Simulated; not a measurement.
**NO+ (quintet): correlated methods under varied settings**

What do other methods and options give for NO+ (quintet) at this geometry, and how long do they take?

Computed with an electronic-structure code, Gaussian basis. Level: the settings change from run to run.

9 further runs of the same task are left out: 2 that didn't finish, 7 set aside as unsound or not needed. Runs told in other sessions of the task aren't counted.

## 1. The geometry

The geometry is a PBE0/def2-TZVP stationary point (not a proven minimum) of the parent state, kept for this charge and spin.

2 atoms, charge 1, spin multiplicity 5.

Atoms are counted from 1 here; the program's logs count them from 0.

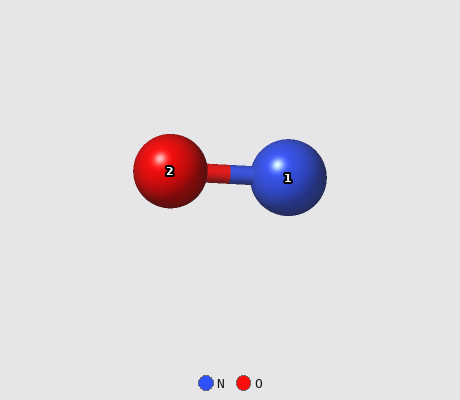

The geometry (nitrogen blue, oxygen red); atoms are numbered from 1 in the order of the file.

## 2. CASCI(4,7)/6-31G

Contents of in.yaml:

```yaml
crystal:
  periodic: [false, false, false]
  atoms:
    - {symbol: N, position_ang: [0.000000, 0.000000, 0.000000]}
    - {symbol: O, position_ang: [0.000000, 0.000000, 1.267900]}
basis:
  gaussian: {orbitals: 6-31G}
total_charge: 1
magnetization: {spin_polarized: false, initial_magnetization: 4}
hamiltonian: {pseudopotentials: {relativity: scalar}}
correlation: {active_space: {window: {electrons: 4, orbitals: 7}, fixed_orbitals: true, states: [{multiplicity: 5, weights: [1, 0.5, 1, 1]}]}}
```

On the command line:

```console
> dft run in.yaml --threads 1 --pin off --events-out ev --progress --plain --max-ram 2393MiB
```

Log:

```text
Functional definition: HF
  name "HF"
  cite "Fock, Z. Phys. 61, 126 (1930) doi:10.1007/BF01340294"
  parent pbe
  exchange = exact_x
  correlation = 0
341 factors; integrals over basis functions are off by at most 2.6e-8 eV
mean field evaluation 1: about -3499.5375 eV, gradient 1.3e1 eV
mean field evaluation 2: about -3499.5618 eV, gradient 1.3e1 eV
mean field evaluation 4: about -3500.4547 eV, gradient 4.7e0 eV
mean field evaluation 8: about -3500.6128 eV, gradient 2.0e-1 eV
mean field evaluation 16: about -3500.4340 eV, gradient 2.4e0 eV
mean field evaluation 32: about -3486.9405 eV, gradient 4.3e1 eV
mean field -3500.61324000 eV, -128.6451637693 hartree, gradient 2.7e-6 eV, S^2 6.000000; 6 other end points of the search recorded, 0 dependent functions left out
reference -3500.61324000 eV, -128.6451637693 hartree; 9, 5 occupied and 9, 13 virtual orbitals, 341 factors
state -3500.67002062 eV, -128.6472504184 hartree
state -3488.70671881 eV, -128.2076071859 hartree
state -3488.26986731 eV, -128.1915531895 hartree
state -3481.75122325 eV, -127.9519974387 hartree
Total energy: -3490.01270588 eV, -128.2556013256 hartree
Relativity: scalar
```

Run time: 0.15 s. Hardware: 1 thread of Arm Neoverse V1, shared host.

From the report: 10 determinants; active occupations (of the averaged states) 1.00, 0.85, 0.71, 0.71, 0.71, 0.00, 0.00.

## 3. CCSDT on ROHF/STO-3G

Contents of in.yaml:

```yaml
crystal:
  periodic: [false, false, false]
  atoms:
    - {symbol: N, position_ang: [0.000000, 0.000000, 0.000000]}
    - {symbol: O, position_ang: [0.000000, 0.000000, 1.267900]}
basis:
  gaussian: {orbitals: STO-3G}
total_charge: 1
magnetization: {spin_polarized: false, initial_magnetization: 4}
correlation: {method: ccsdt, electrons: outside_noble_gas, diis_vectors: 4}
```

Same command.

Log (excerpt; [...] marks lines left out):

```text
Functional definition: HF
  name "HF"
  cite "Fock, Z. Phys. 61, 126 (1930) doi:10.1007/BF01340294"
  parent pbe
[...]
149 factors; integrals over basis functions are off by at most 4.1e-8 eV
[...]
mean field -3456.49059116 eV, -127.0236863318 hartree, gradient 1.1e-6 eV, S^2 6.000000; 6 other end points of the search recorded, 0 dependent functions left out
[...]
determinant -3456.49059116 eV, -127.0236863318 hartree, with singles and doubles -3457.40245305 eV, -127.0571966382 hartree
determinant -3456.39920186 eV, -127.0203278369 hartree, with singles and doubles -3457.84216589 eV, -127.0733557869 hartree
determinant -3456.49059116 eV, -127.0236863318 hartree, with singles and doubles -3457.40317898 eV, -127.0572233153 hartree
determinant -3456.39920186 eV, -127.0203278369 hartree, with singles and doubles -3457.84169543 eV, -127.0733384979 hartree
[...]
2 core orbitals not correlated: weight in the atoms' cores, before any rotation towards them, 1.000 or more for the frozen orbitals, at most 0.000 for the correlated occupied ones
reference -3456.39920186 eV, -127.0203278369 hartree; 7, 3 occupied and 1, 5 virtual orbitals, 149 factors
second order -0.94909473 eV of doubles, -0.00935941 eV of singles
cycle   1  -1.21805501 eV  change   -2.6e-1 eV  update   5.5e-2
[...]
cycle  14  -1.47156280 eV  change   -5.0e-7 eV  update   2.2e-7
Total energy: -3457.87076466 eV, -127.0744067723 hartree
```

Wall time 0.39 s (1 thread of Arm Neoverse V1, shared host).

From the report: correlation -1.4716 eV; T1 0.021; largest double amplitude 0.10.

## 4. NEVPT2(10,8)/STO-3G

Changes to in.yaml since step 3:

```diff
@@ -9,2 +9,2 @@
 magnetization: {spin_polarized: false, initial_magnetization: 4}
-correlation: {method: ccsdt, electrons: outside_noble_gas, diis_vectors: 4}
+correlation: {method: sc_nevpt2, electrons: outside_noble_gas, active_space: {window: {electrons: 10, orbitals: 8}}}
```

Same command.

Log:

```text
Functional definition: HF
  name "HF"
  cite "Fock, Z. Phys. 61, 126 (1930) doi:10.1007/BF01340294"
  parent pbe
  exchange = exact_x
  correlation = 0
136 factors; integrals over basis functions are off by at most 8.7e-6 eV
mean field evaluation 1: about -3455.8431 eV, gradient 7.3e0 eV
mean field evaluation 2: about -3455.9360 eV, gradient 7.4e0 eV
mean field evaluation 4: about -3456.3559 eV, gradient 1.2e0 eV
mean field evaluation 8: about -3456.3997 eV, gradient 6.6e-4 eV
mean field evaluation 16: about -3456.4925 eV, gradient 6.2e-3 eV
mean field evaluation 32: about -3456.3992 eV, gradient 8.5e-4 eV
mean field -3456.49057615 eV, -127.0236857800 hartree, gradient 1.1e-6 eV, S^2 6.000000; 6 other end points of the search recorded, 0 dependent functions left out
reference -3456.49057615 eV, -127.0236857800 hartree; 9, 5 occupied and 1, 5 virtual orbitals, 136 factors
state -3457.87072784 eV, -127.0744054190 hartree
state -3457.87072784 eV, -127.0744054190 hartree; corrected -3457.87072784 eV, -127.0744054190 hartree
Total energy: -3457.87072784 eV, -127.0744054190 hartree
```

Wall time 0.36 s (1 thread of Arm Neoverse V1, shared host).

From the report: 112 determinants; active occupations 1.99, 1.98, 1.97, 1.02, 1.00, 1.00, 1.00, 0.04.

## 5. NEVPT2(10,7)/STO-3G

Changes to in.yaml since step 4:

```diff
@@ -9,2 +9,3 @@
 magnetization: {spin_polarized: false, initial_magnetization: 4}
-correlation: {method: sc_nevpt2, electrons: outside_noble_gas, active_space: {window: {electrons: 10, orbitals: 8}}}
+hamiltonian: {pseudopotentials: {relativity: none}}
+correlation: {method: sc_nevpt2, electrons: all, active_space: {window: {electrons: 10, orbitals: 7}}}
```

The command is unchanged.

Log (excerpt; [...] marks lines left out):

```text
Functional definition: HF
  name "HF"
  cite "Fock, Z. Phys. 61, 126 (1930) doi:10.1007/BF01340294"
  parent pbe
[...]
136 factors; integrals over basis functions are off by at most 8.7e-6 eV
[...]
mean field -3456.49057615 eV, -127.0236857800 hartree, gradient 1.1e-6 eV, S^2 6.000000; 6 other end points of the search recorded, 0 dependent functions left out
reference -3456.49057615 eV, -127.0236857800 hartree; 9, 5 occupied and 1, 5 virtual orbitals, 136 factors
state -3456.61265730 eV, -127.0281721796 hartree
state -3456.61265730 eV, -127.0281721796 hartree; corrected -3457.45786825 eV, -127.0592331091 hartree
state -3456.51896564 eV, -127.0247290747 hartree
state -3456.51896564 eV, -127.0247290747 hartree; corrected -3456.98992156 eV, -127.0420363855 hartree
state -3456.61265730 eV, -127.0281721796 hartree; corrected -3457.45786825 eV, -127.0592331091 hartree
the orbitals are reached from a further start. From the first start the search ends at -3456.51896543 eV, -127.0247290670 hartree
Total energy: -3457.45786825 eV, -127.0592331091 hartree
```

It took 0.15 s on 1 thread of Arm Neoverse V1, shared host.

From the report: 8 determinants; active occupations 2.00, 1.99, 1.99, 1.01, 1.01, 1.00, 1.00.

## 6. MRCISD+Q(relaxed)(8,6)/6-31G

Contents of in.yaml:

```yaml
crystal:
  periodic: [false, false, false]
  atoms:
    - {symbol: N, position_ang: [0.000000, 0.000000, 0.000000]}
    - {symbol: O, position_ang: [0.000000, 0.000000, 1.267900]}
basis:
  gaussian: {orbitals: 6-31G}
total_charge: 1
magnetization: {spin_polarized: false, initial_magnetization: 4}
correlation: {method: fic_mrcisd_q_relaxed, electrons: outside_noble_gas, active_space: {window: {electrons: 8, orbitals: 6}}}
accuracy: high
```

Launched as before.

Log (excerpt; [...] marks lines left out):

```text
Functional definition: HF
  name "HF"
  cite "Fock, Z. Phys. 61, 126 (1930) doi:10.1007/BF01340294"
  parent pbe
[...]
357 factors; integrals over basis functions are off by at most 3.0e-9 eV
[...]
mean field -3498.52775643 eV, -128.5685236615 hartree, gradient 1.3e-8 eV, S^2 6.000000; 6 other end points of the search recorded, 0 dependent functions left out
reference -3498.52775643 eV, -128.5685236615 hartree; 9, 5 occupied and 9, 13 virtual orbitals, 357 factors
state -3498.64983194 eV, -128.5730098537 hartree
contracted CI cycle   1: correlation 0.00000000 eV, 0.0000000000 hartree, residual 1.69e1 eV
contracted CI cycle   2: correlation -3.31777202 eV, -0.1219258728 hartree, residual 3.49e0 eV
contracted CI cycle   3: correlation -3.53255464 eV, -0.1298189886 hartree, residual 1.44e0 eV
contracted CI cycle   4: correlation -3.55872828 eV, -0.1307808519 hartree, residual 5.59e-1 eV
[...]
contracted CI cycle   8: correlation -3.02262140 eV, -0.1110792875 hartree, residual 6.93e-3 eV
contracted CI cycle   9: correlation -3.02262224 eV, -0.1110793185 hartree, residual 1.90e-3 eV
contracted CI cycle  10: correlation -3.02262230 eV, -0.1110793207 hartree, residual 6.20e-4 eV
contracted CI cycle  11: correlation -3.02262231 eV, -0.1110793210 hartree, residual 2.37e-4 eV
contracted CI cycle  12: correlation -3.02262231 eV, -0.1110793210 hartree, residual 6.81e-5 eV
contracted CI cycle  13: correlation -3.02262231 eV, -0.1110793210 hartree, residual 1.84e-5 eV
contracted CI cycle  14: correlation -3.02262231 eV, -0.1110793210 hartree, residual 4.83e-6 eV
contracted CI cycle  15: correlation -3.02262231 eV, -0.1110793210 hartree, residual 1.46e-6 eV
state -3498.38255431 eV, -128.5631875821 hartree; corrected -3501.55344261 eV, -128.6797155778 hartree
state -3498.64983194 eV, -128.5730098537 hartree; corrected -3502.41072639 eV, -128.7112201756 hartree
Total energy: -3502.41072639 eV, -128.7112201756 hartree
```

It took 1.2 s on 1 thread of Arm Neoverse V1, shared host.

From the report: 4 determinants; active occupations 1.99, 1.99, 1.01, 1.01, 1.00, 1.00.

## 7. MRCISD+Q(8,7)/6-31G

Contents of in.yaml:

```yaml
crystal:
  periodic: [false, false, false]
  atoms:
    - {symbol: N, position_ang: [0.000000, 0.000000, 0.000000]}
    - {symbol: O, position_ang: [0.000000, 0.000000, 1.267900]}
basis:
  gaussian: {orbitals: 6-31G}
total_charge: 1
magnetization: {spin_polarized: false, initial_magnetization: 4}
correlation: {method: fic_mrcisd_q, electrons: valence, active_space: {window: {electrons: 8, orbitals: 7}}}
scf: {lower_state_search: light}
```

Same command.

Log (excerpt; [...] marks lines left out):

```text
Functional definition: HF
  name "HF"
  cite "Fock, Z. Phys. 61, 126 (1930) doi:10.1007/BF01340294"
  parent pbe
[...]
212 factors; integrals over basis functions are off by at most 8.9e-5 eV
[...]
mean field -3498.52768062 eV, -128.5685208755 hartree, gradient 2.7e-6 eV, S^2 6.000000; 6 other end points of the search recorded, 0 dependent functions left out
reference -3498.52768062 eV, -128.5685208755 hartree; 9, 5 occupied and 9, 13 virtual orbitals, 212 factors
state -3499.81560986 eV, -128.6158514023 hartree
contracted CI cycle   1: correlation 0.00000000 eV, 0.0000000000 hartree, residual 1.44e1 eV
contracted CI cycle   2: correlation -2.36754923 eV, -0.0870058294 hartree, residual 2.82e0 eV
contracted CI cycle   3: correlation -2.46847682 eV, -0.0907148501 hartree, residual 6.84e-1 eV
contracted CI cycle   4: correlation -2.47431734 eV, -0.0909294852 hartree, residual 1.64e-1 eV
[...]
state -3499.33839767 eV, -128.5983141776 hartree
contracted CI cycle   1: correlation 0.00000000 eV, 0.0000000000 hartree, residual 1.33e1 eV
contracted CI cycle   2: correlation -2.04253093 eV, -0.0750616273 hartree, residual 2.66e0 eV
contracted CI cycle   3: correlation -2.12902021 eV, -0.0782400496 hartree, residual 5.42e-1 eV
contracted CI cycle   4: correlation -2.13257132 eV, -0.0783705506 hartree, residual 1.47e-1 eV
contracted CI cycle   5: correlation -2.13283356 eV, -0.0783801875 hartree, residual 3.92e-2 eV
contracted CI cycle   6: correlation -2.13285299 eV, -0.0783809017 hartree, residual 9.68e-3 eV
contracted CI cycle   7: correlation -2.13285429 eV, -0.0783809496 hartree, residual 2.60e-3 eV
contracted CI cycle   8: correlation -2.13285439 eV, -0.0783809531 hartree, residual 6.32e-4 eV
state -3499.33839767 eV, -128.5983141776 hartree; corrected -3501.53260413 eV, -128.6789497776 hartree
state -3499.81560986 eV, -128.6158514023 hartree; corrected -3502.37454455 eV, -128.7098905174 hartree
Total energy: -3502.37454455 eV, -128.7098905174 hartree
```

Run time: 1.3 s. Hardware: 1 thread of Arm Neoverse V1, shared host.

From the report: 36 determinants; active occupations 1.98, 1.97, 1.01, 1.00, 1.00, 1.00, 0.04.

## 8. CCSD on UHF/cc-pVDZ

Contents of in.yaml:

```yaml
crystal:
  periodic: [false, false, false]
  atoms:
    - {symbol: N, position_ang: [0.000000, 0.000000, 0.000000]}
    - {symbol: O, position_ang: [0.000000, 0.000000, 1.267900]}
basis:
  gaussian: {orbitals: cc-pVDZ}
total_charge: 1
magnetization: {spin_polarized: true, initial_magnetization: 4}
correlation: {method: ccsd, electrons: outside_noble_gas}
output: {forces: true}
```

Launched as before.

Log (excerpt; [...] marks lines left out):

```text
Functional definition: HF
  name "HF"
  cite "Fock, Z. Phys. 61, 126 (1930) doi:10.1007/BF01340294"
  parent pbe
[...]
267 factors; integrals over basis functions are off by at most 1.3e-3 eV
[...]
mean field -3500.69047071 eV, -128.6480019454 hartree, gradient 2.3e-6 eV, S^2 6.035512; 6 other end points of the search recorded, 0 dependent functions left out
determinant -3500.69047071 eV, -128.6480019454 hartree, with singles and doubles -3506.34277932 eV, -128.8557204554 hartree
determinant -3500.46103931 eV, -128.6395704969 hartree, with singles and doubles -3506.67142596 eV, -128.8677979966 hartree
determinant -3500.69047071 eV, -128.6480019454 hartree, with singles and doubles -3506.34333791 eV, -128.8557409834 hartree
determinant -3500.46103931 eV, -128.6395704969 hartree, with singles and doubles -3506.67277886 eV, -128.8678477149 hartree
[...]
2 core orbitals not correlated: weight in the atoms' cores, before any rotation towards them, 1.000 or more for the frozen orbitals, at most 0.000 for the correlated occupied ones
reference -3500.46103931 eV, -128.6395704969 hartree; 7, 3 occupied and 19, 23 virtual orbitals, 267 factors
second order -5.43819126 eV of doubles, -0.00000000 eV of singles
cycle   1  -6.21173985 eV  change   -3.0e-7 eV  update   1.2e-6
[...]
cycle   3  -6.21173782 eV  change    1.3e-7 eV  update   2.9e-7
[...]
Total energy: -3506.67277712 eV, -128.8678476511 hartree
Atom 0 at     0.000000     0.000000     0.000000 Å, force     0.000000     0.000000    -8.891086 eV/Å
Atom 1 at     0.000000     0.000000     1.267900 Å, force    -0.000000     0.000000     8.891086 eV/Å
Dipole moment:     0.000000     0.000000    -0.277612 e Å
```

It took 1.1 s on 1 thread of Arm Neoverse V1, shared host.

From the report: ⟨S²⟩ of the determinant 6.013 (pure quintet: 6.00); correlation -6.2117 eV; T1 0.030; largest double amplitude 0.07.

## 9. CCSD on UHF/6-31G

Changes to in.yaml since step 8:

```diff
@@ -6,3 +6,3 @@
 basis:
-  gaussian: {orbitals: cc-pVDZ}
+  gaussian: {orbitals: 6-31G}
 total_charge: 1
@@ -10,2 +10,2 @@
 correlation: {method: ccsd, electrons: outside_noble_gas}
-output: {forces: true}
+scf: {omitted_lower_state_checks: [cluster_reference]}
```

Launched as before.

Log (excerpt; [...] marks lines left out):

```text
Functional definition: HF
  name "HF"
  cite "Fock, Z. Phys. 61, 126 (1930) doi:10.1007/BF01340294"
  parent pbe
[...]
212 factors; integrals over basis functions are off by at most 8.9e-5 eV
[...]
mean field -3498.71806000 eV, -128.5755171886 hartree, gradient 2.9e-6 eV, S^2 6.012885; 7 other end points of the search recorded, 0 dependent functions left out
2 core orbitals not correlated: weight in the atoms' cores, before any rotation towards them, 1.000 or more for the frozen orbitals, at most 0.000 for the correlated occupied ones
reference -3498.71806000 eV, -128.5755171886 hartree; 7, 3 occupied and 9, 13 virtual orbitals, 212 factors
second order -3.07079428 eV of doubles, -0.00000000 eV of singles
cycle   1  -3.34574759 eV  change   -2.7e-1 eV  update   6.3e-2
[...]
cycle  10  -3.62119253 eV  change   -4.5e-6 eV  update   6.0e-6
Total energy: -3502.33925253 eV, -128.7085935595 hartree
Checks for a lower state left out: cluster_reference
```

Wall time 0.3 s (1 thread of Arm Neoverse V1, shared host).

From the report: ⟨S²⟩ of the determinant 6.013 (pure quintet: 6.00); correlation -3.6212 eV; T1 0.025; largest double amplitude 0.08.

## 10. CCSD(T) on ROHF/cc-pVDZ

Contents of in.yaml:

```yaml
crystal:
  periodic: [false, false, false]
  atoms:
    - {symbol: N, position_ang: [0.000000, 0.000000, 0.000000]}
    - {symbol: O, position_ang: [0.000000, 0.000000, 1.267900]}
basis:
  gaussian: {orbitals: cc-pVDZ}
total_charge: 1
magnetization: {spin_polarized: false, initial_magnetization: 4}
correlation: {method: ccsd_t, electrons: valence}
accuracy: high
scf: {lower_state_search: off}
output: {forces: true}
```

Launched as before.

Log (excerpt; [...] marks lines left out):

```text
Functional definition: HF
  name "HF"
  cite "Fock, Z. Phys. 61, 126 (1930) doi:10.1007/BF01340294"
  parent pbe
[...]
517 factors; integrals over basis functions are off by at most 2.9e-9 eV
[...]
mean field -3500.20101928 eV, -128.6300149371 hartree, gradient 2.3e-8 eV, S^2 6.000000; 0 other end points of the search recorded, 0 dependent functions left out
2 core orbitals not correlated: weight in the atoms' cores, before any rotation towards them, 1.000 or more for the frozen orbitals, at most 0.000 for the correlated occupied ones
reference -3500.20101928 eV, -128.6300149371 hartree; 7, 3 occupied and 19, 23 virtual orbitals, 517 factors
second order -5.50266656 eV of doubles, -0.17555049 eV of singles
cycle   1  -6.10495026 eV  change   -4.2e-1 eV  update   7.3e-2
[...]
cycle  23  -6.46428016 eV  change   3.4e-10 eV  update  3.7e-10
perturbative correction -0.15314954 eV, -0.0056281420 hartree
[...]
Total energy: -3506.81844899 eV, -128.8732009934 hartree
Atom 0 at     0.000000     0.000000     0.000000 Å, force    -0.000000    -0.000000    -9.088793 eV/Å
Atom 1 at     0.000000     0.000000     1.267900 Å, force     0.000000     0.000000     9.088793 eV/Å
Dipole moment:    -0.000000     0.000000    -0.266051 e Å
Checks for a lower state left out: starts, cluster_reference, orbital_swaps, neighbouring_geometries, increment
```

It took 1.6 s on 1 thread of Arm Neoverse V1, shared host.

From the report: correlation -6.6174 eV; T1 0.039; largest double amplitude 0.07.

## 11. The runs in one table

Where basis and cores are those of an earlier FCI/6-31G run (-3502.4305 eV), and the records show the same count of frozen orbitals and kind of state, the miss against it is given; a blank cell means that this couldn't be shown.

```csv
level,correlated,functions,energy (eV),from FCI (meV),time
"CASCI(4,7)/6-31G (mean of several states, relativity set)",,18,-3490.0127,,0.15 s
CCSDT on ROHF/STO-3G,outside noble gas,10,-3457.8708,,0.39 s
"NEVPT2(10,8)/STO-3G",outside noble gas,10,-3457.8707,,0.36 s
"NEVPT2(10,7)/STO-3G",all,10,-3457.4579,,0.15 s
"MRCISD+Q(relaxed)(8,6)/6-31G",outside noble gas,18,-3502.4107,19.8,1.2 s
"MRCISD+Q(8,7)/6-31G",valence,18,-3502.3745,,1.3 s
CCSD on UHF/cc-pVDZ,outside noble gas,28,-3506.6728,,1.1 s
CCSD on UHF/6-31G,outside noble gas,18,-3502.3393,91.3,0.3 s
CCSD(T) on ROHF/cc-pVDZ,valence,28,-3506.8184,,1.6 s
```

## 12. Summary of results

| quantity | value |
| --- | --- |
| runs | 9 |
| quickest | CASCI(4,7)/6-31G (mean of several states, relativity set), 0.15 s |
| slowest | CCSD(T) on ROHF/cc-pVDZ, 1.6 s |

Total energies in different bases, with other cores or another treatment of relativity can't be set against each other. CCSD(T) on ROHF/cc-pVDZ took 11 times as long as CASCI(4,7)/6-31G (mean of several states, relativity set); the jobs differ in more than the method. Among the correlated runs with a miss given, it spans +20 to +91 meV.
